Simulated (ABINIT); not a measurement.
## Positron calculation of TiPd2 (part 1 of 2)

- system: TiPd2 (3 atoms in the cell)
- method: Kohn-Sham DFT of a periodic cell, LDA, JTH PAW LDA v2.0, no spin polarisation (ABINIT 10.8.3)

The structure derives from a Materials Project entry.

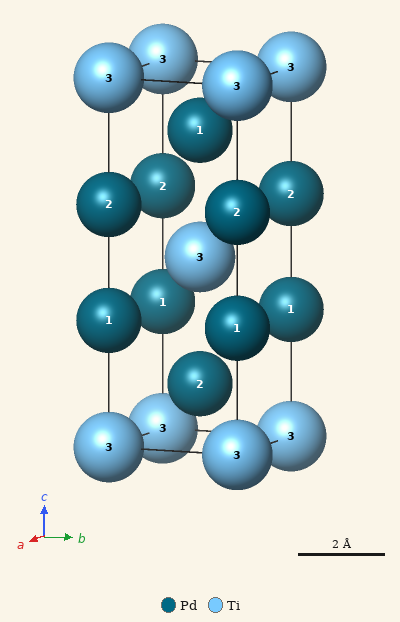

Fig. 1: The structure as given in the input (spheres-only view of the cell 2 times as large as that of the calculation, set on its symmetry axes, seen slightly off an axis; atoms are numbered from 1 in the order of the input). An atom can appear more than once, as a periodic image.

### Results in brief

| quantity | value |
| --- | --- |
| outcome | converged |
| space group (tolerance 0.01 Å) | I4/mmm (139) |
| electrons treated | 48 |
| free energy | −8624.4857 eV |
| positron lifetime (one of the program's estimates) | 115.0 ps |
| Fermi energy | 10.206 eV |
| gap on the k-point mesh | none (metallic) |
| pressure | −14.47 GPa |
| largest force (length of the vector) | 0.165 eV/Å |
| hardware | 1 thread of Arm Neoverse V1, 24 GiB of memory available, shared host |
| wall time | 4.5 min |
| peak memory | 0.2 GiB |

### Remarks

Settings chosen away from the usual ones: dg_ha set to 40.0. Points of doubt noted for this run: cutoff too low for stress; PAW basis incomplete for positron. The cell is under a tension of 14.5 GPa at this level, so it is not at its equilibrium volume.

### Input file
```
# Datasets
ndtset 2

# Pseudopotentials
pp_dirpath "./"
pseudos "Pd.LDA_PW-JTH.xml, Ti.LDA_PW-JTH.xml"

# Structure
structure "poscar:POSCAR"
natom 3

# Plane-wave basis
ecut 16.0
pawecutdg 40.0

# Exchange and correlation
ixc 7

# SCF cycle
nstep 80
nline 6

# Output
iomode 3
prteig 0
prtebands 0
prtwf 0

# Dataset 1: electrons
kptopt1 1
ngkpt1 8 8 8
nshiftk1 1
shiftk1 0.0 0.0 0.0
nband1 29
occopt1 4
tsmear1 0.1 eV
tolvrs1 1.0e-10
prtden1 1

# Dataset 2: positron in the electrons' density
positron2 1
ixcpositron2 11
getden2 1
kptopt2 0
nkpt2 1
kpt2 0.0 0.0 0.0
nband2 1
occopt2 2
occ2 1.0
posocc2 1.0
toldfe2 1.0e-7
nline2 10
nnsclo2 2
optforces2 0
optstress2 0
prtden2 0
```

### File POSCAR
```
TiPd2
1.0
   -1.6373980000      1.6373980000      4.3882330000
    1.6373980000     -1.6373980000      4.3882330000
    1.6373980000      1.6373980000     -4.3882330000
Pd Ti
2 1
Direct
    0.3431350000      0.3431350000      0.0000000000  Pd
    0.6568650000      0.6568650000      0.0000000000  Pd
    0.0000000000      0.0000000000      0.0000000000  Ti
```

Command:
```bash
abinit run.abi > log 2>&1
```

### The program's output
```
.Version 10.8.3 of ABINIT
 DATASET    1 : space group I4/m m m (#139); Bravais tI (body-center tetrag.)
================================================================================
 Values of the parameters that define the memory need for DATASET  1.
     intxc =       0    ionmov =       0      iscf =      17    lmnmax =      18
     lnmax =       6     mgfft =      36  mpssoang =       3    mqgrid =    3001
     natom =       3  nloc_mem =       2    nspden =       1   nspinor =       1
    nsppol =       1      nsym =      16    n1xccc =       1    ntypat =       2
    occopt =       4   xclevel =       1
       mpw =         988          nfft =       46656          nkpt =          59
 PAW method is used; the additional fine FFT grid is defined by:
   mgfftf=        54    nfftf =    157464
================================================================================
================================================================================

 DATASET    2 : space group I4/m m m (#139); Bravais tI (body-center tetrag.)
================================================================================
 Values of the parameters that define the memory need for DATASET  2.
     intxc =       0    ionmov =       0      iscf =      17    lmnmax =      18
     lnmax =       6     mgfft =      36  mpssoang =       3    mqgrid =    3001
     natom =       3  nloc_mem =       2    nspden =       1   nspinor =       1
    nsppol =       1      nsym =      16    n1xccc =       1    ntypat =       2
    occopt =       2   xclevel =       1
       mpw =         494          nfft =       46656          nkpt =           1
 PAW method is used; the additional fine FFT grid is defined by:
   mgfftf=        54    nfftf =    157464
================================================================================
================================================================================

--------------------------------------------------------------------------------
------------- Echo of variables that govern the present computation ------------
--------------------------------------------------------------------------------
 -outvars: echo values of preprocessed input variables --------
            acell      1.0000000000E+00  1.0000000000E+00  1.0000000000E+00 Bohr
              amu      1.06420000E+02  4.78800000E+01
             ecut      1.60000000E+01 Hartree
           getden1          0
           getden2          1
                       outvar_i_n : Printing only first  50 k-points.
              ixc           7
      ixcpositron1          1
      ixcpositron2         11
           jdtset        1    2
                       outvar_i_n : Printing only first  50 k-points.
           kptopt1          1
           kptopt2          0
         kptrlatt        8    0    0      0    8    0      0    0    8
          kptrlen1     4.95077405E+01
          kptrlen2     3.00000000E+01
            natom           3
            nband1         29
            nband2          1
           ndtset           2
            ngfft          36      36      36
          ngfftdg          54      54      54
             nkpt1         59
             nkpt2          1
            nline1          6
            nline2         10
           nnsclo1          0
           nnsclo2          2
            nstep          80
             nsym          16
           ntypat           2
                       prtocc : prtvol=0, do not print more k-points.
           occopt1          4
           occopt2          2
        optforces1          2
        optforces2          0
        optstress1          1
        optstress2          0
        pawecutdg      4.00000000E+01 Hartree
         positron1          0
         positron2          1
           prtden1          1
           prtden2          0
        prtebands           0
           prteig           0
            prtwf           0
            rprim     -3.0942337791E+00  3.0942337791E+00  8.2925585467E+00
                       3.0942337791E+00 -3.0942337791E+00  8.2925585467E+00
                       3.0942337791E+00  3.0942337791E+00 -8.2925585467E+00
           shiftk1     0.00000000E+00  0.00000000E+00  0.00000000E+00
           shiftk2     5.00000000E-01  5.00000000E-01  5.00000000E-01
          spgroup         139
           toldfe1     0.00000000E+00 Hartree
           toldfe2     1.00000000E-07 Hartree
           tolvrs1     1.00000000E-10
           tolvrs2     0.00000000E+00
           tsmear1     3.67493222E-03 Hartree
           tsmear2     1.00000000E-02 Hartree
            typat      1  1  2
           useylm           1
                       outvars : Printing only first  50 k-points.
           xangst     -4.9638204615E-17  4.4183553963E-17  3.0115126609E+00
                      -1.0241809415E-16  9.1976229867E-17  5.7649533391E+00
                       0.0000000000E+00  0.0000000000E+00  0.0000000000E+00
            xcart     -9.3802612105E-17  8.3494816260E-17  5.6909341538E+00
                      -1.9354214828E-16  1.7380988454E-16  1.0894182940E+01
                       0.0000000000E+00  0.0000000000E+00  0.0000000000E+00
             xred      3.4313500000E-01  3.4313500000E-01 -1.6656459371E-18
                       6.5686500000E-01  6.5686500000E-01 -3.1885541214E-18
                       0.0000000000E+00  0.0000000000E+00  0.0000000000E+00
            znucl       46.00000   22.00000

================================================================================

 chkinp: Checking input parameters for consistency, jdtset=   1.

 chkinp: Checking input parameters for consistency, jdtset=   2.

================================================================================
== DATASET  1 ==================================================================

--- !DatasetInfo
iteration_state: {dtset: 1, }
dimensions: {natom: 3, nkpt: 59, mband: 29, nsppol: 1, nspinor: 1, nspden: 1, mpw: 988, }
cutoff_energies: {ecut:  16.0, pawecutdg:  40.0, }
electrons: {nelect:   4.80000000E+01, charge:   0.00000000E+00, occopt:   4.00000000E+00, tsmear:   3.67493222E-03, }
meta: {optdriver: 0, ionmov: 0, optcell: 0, iscf: 17, paral_kgb: 0, }
...

 Exchange-correlation functional for the present dataset will be:
  LDA: Perdew-Wang 92 LSD fit to Ceperley-Alder data - ixc=7
  J.P.Perdew and Y.Wang, PRB 45, 13244 (1992)

 Real(R)+Recip(G) space primitive vectors, cartesian coordinates (Bohr,Bohr^-1):
 R(1)= -3.0942338  3.0942338  8.2925585  G(1)=  0.0000000  0.1615909  0.0602950
 R(2)=  3.0942338 -3.0942338  8.2925585  G(2)=  0.1615909  0.0000000  0.0602950
 R(3)=  3.0942338  3.0942338 -8.2925585  G(3)=  0.1615909  0.1615909  0.0000000
 Unit cell volume ucvol=  3.1758120E+02 bohr^3
 Angles (23,13,12)=  1.41461761E+02  1.41461761E+02  5.56404026E+01 degrees

 Coarse grid specifications (used for wave-functions):

 getcut: wavevector=  0.0000  0.0000  0.0000  ngfft=  36  36  36
         ecut(hartree)=     16.000   => boxcut(ratio)=   2.13241

 Fine grid specifications (used for densities):

 getcut: wavevector=  0.0000  0.0000  0.0000  ngfft=  54  54  54
         ecut(hartree)=     40.000   => boxcut(ratio)=   2.02298

--- Pseudopotential description ------------------------------------------------
- pspini: atom type   1  psp file is ./Pd.LDA_PW-JTH.xml
 Pseudopotential format is: paw10
 basis_size (lnmax)=  6 (lmn_size= 18), orbitals=   0   0   1   1   2   2
 Spheres core radius: rc_sph= 2.51164926
 Shapefunction is SIN type: shapef(r)=[sin(pi*r/rshp)/(pi*r/rshp)]**2
 Radius for shape functions =  2.51164926
 Compensation charge density is not taken into account in XC energy/potential

- pspini: atom type   2  psp file is ./Ti.LDA_PW-JTH.xml
 Pseudopotential format is: paw10
 basis_size (lnmax)=  6 (lmn_size= 18), orbitals=   0   0   1   1   2   2
 Spheres core radius: rc_sph= 2.30802695
 Shapefunction is BESSEL type: shapef(r,l)=aa(1,l)*jl(q(1,l)*r)+aa(2,l)*jl(q(2,l)*r)
 Radius for shape functions =  2.01037111
 Compensation charge density is not taken into account in XC energy/potential

   5.49389244E+03                                ecore*ucvol(ha*bohr**3)
--------------------------------------------------------------------------------

================================================================================

--- !BeginCycle
iteration_state: {dtset: 1, }
solver: {iscf: 17, nstep: 80, nline: 6, wfoptalg: 10, }
tolerances: {tolvrs: 1.00E-10, }
...

     iter   Etot(hartree)      deltaE(h)  residm     nres2
 ETOT  1  -303.09608594601    -3.031E+02 6.344E+01 6.626E+02
 ETOT  2  -319.54929987341    -1.645E+01 2.555E-01 9.301E+02
 ETOT  3  -317.32941369111     2.220E+00 2.566E-01 2.728E+02
 ETOT  4  -316.91284642882     4.166E-01 4.189E-01 9.078E+01
 ETOT  5  -316.97753517633    -6.469E-02 1.935E-01 4.576E+01
 ETOT  6  -317.09024825893    -1.127E-01 1.874E-02 8.266E+01
 ETOT  7  -317.05690711338     3.334E-02 8.525E-02 6.786E+01
 ETOT  8  -316.93525485042     1.217E-01 2.769E-02 1.128E+00
 ETOT  9  -316.94697594986    -1.172E-02 1.482E-01 2.343E+00
 ETOT 10  -316.94567695996     1.299E-03 4.590E-02 2.128E+00
 ETOT 11  -316.94540596494     2.710E-04 2.067E-03 1.235E+00
 ETOT 12  -316.94398201249     1.424E-03 7.184E-03 6.749E-02
 ETOT 13  -316.94399170276    -9.690E-06 6.051E-03 2.013E-03
 ETOT 14  -316.94400245850    -1.076E-05 7.465E-03 1.201E-03
 ETOT 15  -316.94400293794    -4.794E-07 7.930E-04 2.904E-04
 ETOT 16  -316.94400269400     2.439E-07 4.750E-04 3.779E-05
 ETOT 17  -316.94400271400    -2.000E-08 1.243E-03 3.890E-06
 ETOT 18  -316.94400271370     2.982E-10 6.528E-04 7.143E-07
 ETOT 19  -316.94400271431    -6.115E-10 7.522E-04 8.448E-07
 ETOT 20  -316.94400271385     4.599E-10 2.962E-04 4.704E-07
 ETOT 21  -316.94400271339     4.649E-10 2.907E-04 9.684E-09
 ETOT 22  -316.94400271346    -6.810E-11 2.378E-04 1.475E-08
 ETOT 23  -316.94400271344     1.455E-11 1.269E-04 7.235E-10
 ETOT 24  -316.94400271344    -1.137E-12 1.025E-04 1.574E-10
 ETOT 25  -316.94400271344     1.478E-12 3.698E-04 1.133E-10
 ETOT 26  -316.94400271344    -4.547E-13 1.026E-04 1.047E-11

 At SCF step   26       nres2   =  1.05E-11 < tolvrs=  1.00E-10 =>converged.

 Cartesian components of stress tensor (hartree/bohr^3)
  sigma(1 1)=  4.71321014E-04  sigma(3 2)=  0.00000000E+00
  sigma(2 2)=  4.71321014E-04  sigma(3 1)=  0.00000000E+00
  sigma(3 3)=  5.32473826E-04  sigma(2 1)=  0.00000000E+00

--- !ResultsGS
iteration_state: {dtset: 1, }
comment   : Summary of ground state results
lattice_vectors:
- [ -3.0942338,   3.0942338,   8.2925585, ]
- [  3.0942338,  -3.0942338,   8.2925585, ]
- [  3.0942338,   3.0942338,  -8.2925585, ]
lattice_lengths: [   9.37630,    9.37630,    9.37630, ]
lattice_angles: [141.462, 141.462,  55.640, ] # degrees, (23, 13, 12)
lattice_volume:   3.1758120E+02
convergence: {deltae: -4.547E-13, res2:  1.047E-11, residm:  1.026E-04, diffor: null, }
etotal    :  -3.16944003E+02
entropy   :   0.00000000E+00
fermie    :   3.75077230E-01
cartesian_stress_tensor: # hartree/bohr^3
- [  4.71321014E-04,   0.00000000E+00,   0.00000000E+00, ]
- [  0.00000000E+00,   4.71321014E-04,   0.00000000E+00, ]
- [  0.00000000E+00,   0.00000000E+00,   5.32473826E-04, ]
pressure_GPa:  -1.4466E+01
xred      :
- [  3.4314E-01,   3.4313E-01,  -1.6656E-18, Pd]
- [  6.5686E-01,   6.5686E-01,  -3.1886E-18, Pd]
- [  0.0000E+00,   0.0000E+00,   0.0000E+00, Ti]
cartesian_forces: # hartree/bohr
- [ -1.78761421E-19,  -1.04612316E-18,   3.21198427E-03, ]
- [  1.78761421E-19,   1.04612316E-18,  -3.21198427E-03, ]
- [ -3.39927302E-31,  -3.39927302E-31,  -1.26838362E-31, ]
force_length_stats: {min:   4.97181165E-31, max:   3.21198427E-03, mean:   2.14132285E-03, }
...

 Integrated electronic density in atomic spheres:
 ------------------------------------------------
 Atom  Sphere_radius  Integrated_density
    1        2.51165         16.95194971
    2        2.51165         16.95194971
    3        2.30803         10.09316457

================================================================================
```
